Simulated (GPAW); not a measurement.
# GaAs: how losses change with momentum transfer

GaAs (space group F4̄3m, No. 216); a = 5.654 Å. GPAW computed the loss function with PBE in the random-phase approximation, with local fields, on 11 × 11 × 11 k-points and with Lorentzian lines of 0.30 eV full width. Each curve belongs to one momentum that the fast electron hands over, and is widened by a Gaussian of 0.8 eV, much as a spectrometer would do.

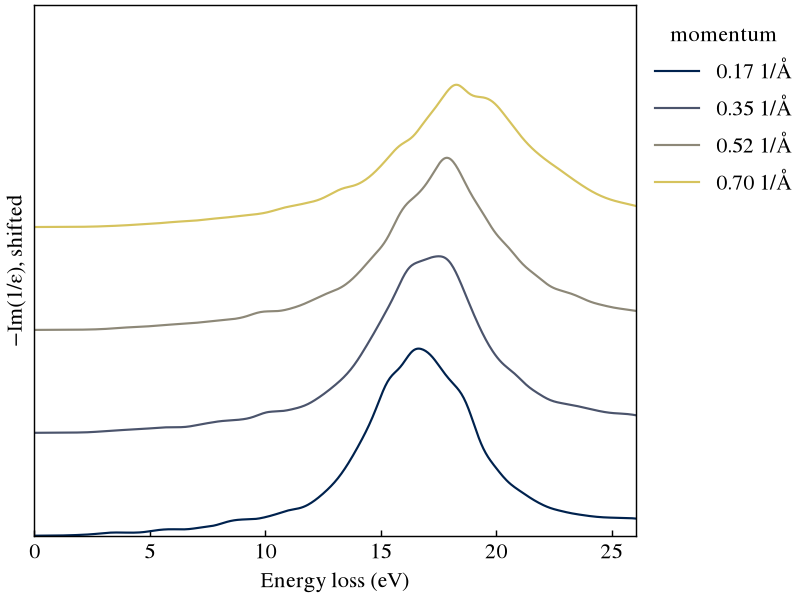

| momentum (1/Å) | highest point (eV) | its height |
| --- | --- | --- |
| 0.17 | 16.7 | 3.16 |
| 0.35 | 17.5 | 2.98 |
| 0.52 | 17.9 | 2.91 |
| 0.70 | 18.3 | 2.40 |

The highest point moves up with momentum, from 16.7 to 18.3 eV. Its height falls with each step. The momentum points along a body diagonal of the cube.

Small ripples in the curves can come from the mesh.

Wall times in the study that this comes from, which may hold more runs than are used here (GPAW, PBE, GaAs, 2 atoms, cutoff 500 eV), all on 1 thread of Intel Xeon Platinum 8488C (Sapphire Rapids), shared host:

| run | k-mesh | local-field cutoff | wall time |
| --- | --- | --- | --- |
| SCF | 7×7×7 | – | 4.1 s |
| states at fixed density | 11×11×11 | – | 27 s |
| loss spectrum | 11×11×11 | 50 eV | 27 s |

Each time is that of one step. Some steps read the files of earlier runs, which need not all be listed here.
